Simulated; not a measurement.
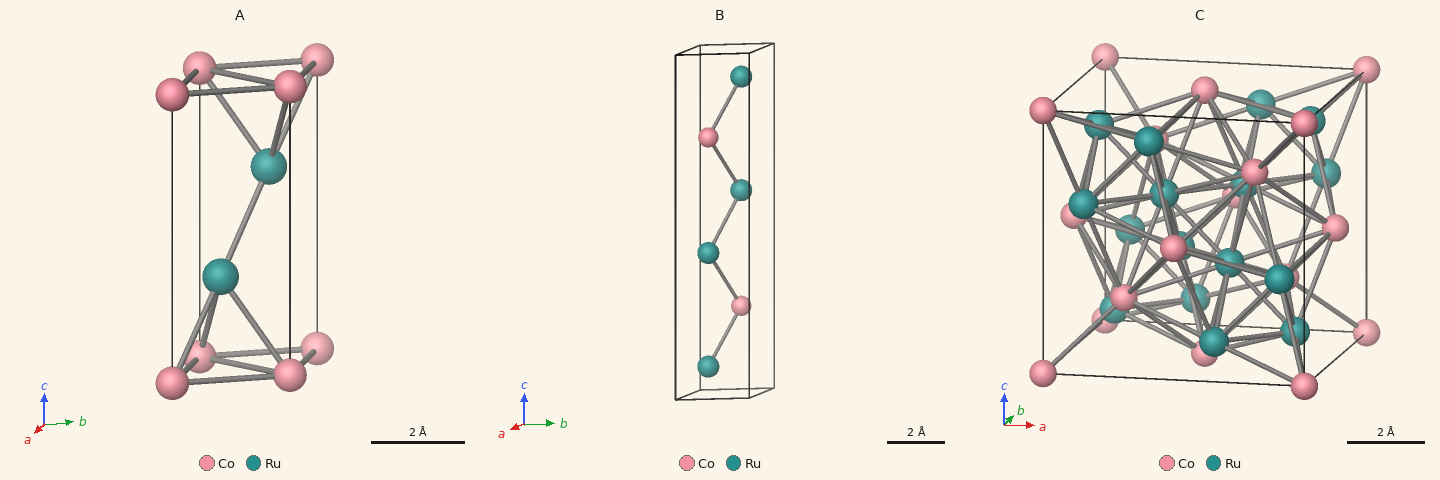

Three structures of CoRu2, each relaxed to rest (conventional cells in solid outline, small ones repeated, each panel with its own scale). Method: DFT PBE, scalar-relativistic, plane waves, PAW, with collinear spins.

Question: What are the structures shown?

Answer: A: 3 atoms a cell on a primitive hexagonal lattice, P-3m1; B: 6 atoms a cell on a primitive hexagonal lattice, P6_3/mmc; C: cubic Laves phase (C15, MgCu₂ type), Fd-3m.

Question: Rank them by energy, lowest first.

Answer: B, then A (+82 meV/atom) and C (+667 meV/atom), energies at zero smearing.

Question: Collect the results in a table.

Answer:
| panel | structure | E − E(lowest) (meV/atom) | volume (Å³/atom) | gap (eV) |
| --- | --- | --- | --- | --- |
| B | P6_3/mmc | 0 | 12.9 | metal |
| A | P-3m1 | 82 | 12.9 | metal |
| C | Fd-3m | 667 | 14.6 | metal |

Some of these may be structure types tried for this composition rather than known phases, and the most stable form need not be among them. Gaps are taken on the k-mesh or band path of each run.

Timing: 3 timed runs behind this (inputs of 3 to 6 atoms) needed 51 s to 4.3 min of wall time each, on one thread of Arm Neoverse V1 or Intel Xeon 6975P-C (Granite Rapids). The hosts were shared, so the times are rough. The program was a development build.
